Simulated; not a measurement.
# How far exchange reaches in CrOBr

CrOBr, orthorhombic, space group Pmmn (No. 59); a = 3.232 Å, b = 3.863 Å and c = 8.360 Å. The couplings belong to the ferromagnetic state, calculated with the PBEsol+U functional (a plane-wave cutoff of 420 eV and 10 × 8 × 4 k-points), with U = 3.5 eV on Cr d; the moments are 2.49 μB on Cr, counted near the atoms alone. They come from small turns of the moments, whose directions were held while everything else could respond. J is defined by E = −Σ J(ij) e(i)·e(j), with unit vectors along the moments and each pair counted twice, so positive values favour parallel moments.

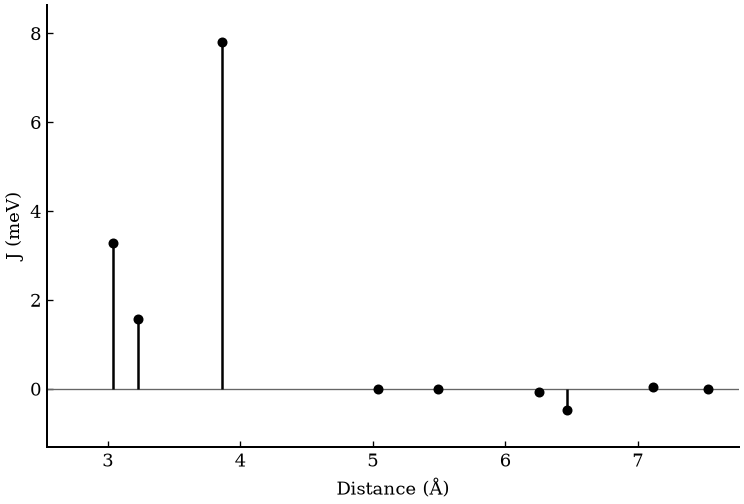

Pairs Cr–Cr at 3.86 Å (2 neighbours) have the strongest coupling: 7.81 meV, which favours parallel moments. That isn't the nearest pair: at 3.04 Å the coupling is 3.28 meV. No pair farther apart than 3.86 Å has more than a tenth of the largest coupling (pairs were taken out to 12.0 Å). As a check, the couplings were set against total energies of other collinear orders: the costliest of the four lies 45.2 meV a magnetic atom above this state in self-consistent runs, and 50.8 meV by the couplings. Whether the real crystal orders in this way isn't compared here.

The larger couplings, nearest first:

| pair | distance (Å) | neighbours | J (meV) |
| --- | --- | --- | --- |
| Cr–Cr | 3.04 | 4 | 3.28 |
| Cr–Cr | 3.23 | 2 | 1.57 |
| Cr–Cr | 3.86 | 2 | 7.81 |
| Cr–Cr | 6.46 | 2 | −0.48 |

Wall times of the underlying runs (PBEsol+U, spin-polarised, CrBrO, cutoff 420 eV), all on 4 threads of Intel Xeon Platinum 8488C (Sapphire Rapids), shared host:

| run | atoms | k-mesh | wall time |
| --- | --- | --- | --- |
| SCF | 6 | 10×8×4 | 19 s |
| SCF | 12 | 5×8×4 | 22 s |
| SCF | 12 | 10×4×4 | 16 s |
| SCF | 12 | 6×8×4 | 38 s |
| SCF, exchange couplings and bands, from a saved state | 6 | 10×8×4 | 4.9 min |

Each time is that of one step. Some steps read the files of earlier runs, which need not all be listed here.
